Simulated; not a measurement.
# How the atoms sit in SrClF

SrClF, tetragonal, space group P4/nmm (No. 129), with a = 4.085 Å and c = 6.913 Å. The picture shows the structure after relaxing cell and atoms with PBEsol.

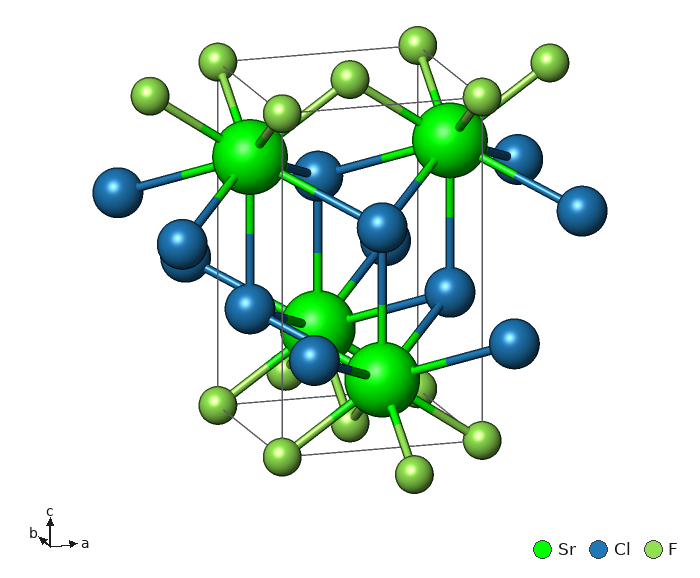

Thin lines mark the conventional cell. Atoms beyond the cell are drawn where they complete the neighbours of those inside.

Around each Sr lie five Cl and four F, at the corners of a distorted tricapped trigonal prism, four at 2.47 Å and five at 3.06–3.08 Å. Each Cl is bound to five Sr. Each F is bound to four Sr. The bonds link all atoms into one three-dimensional net.

With 2 formula units in a cell of 115.4 Å³ the density is 4.09 g/cm³. The run says nothing on whether this crystal structure is the stable one.

Run time: 58 s on 1 thread of Arm Neoverse N1, shared host (cell relaxation, PBEsol, SrClF, 6 atoms, k-mesh 7×7×4, cutoff 420 eV).
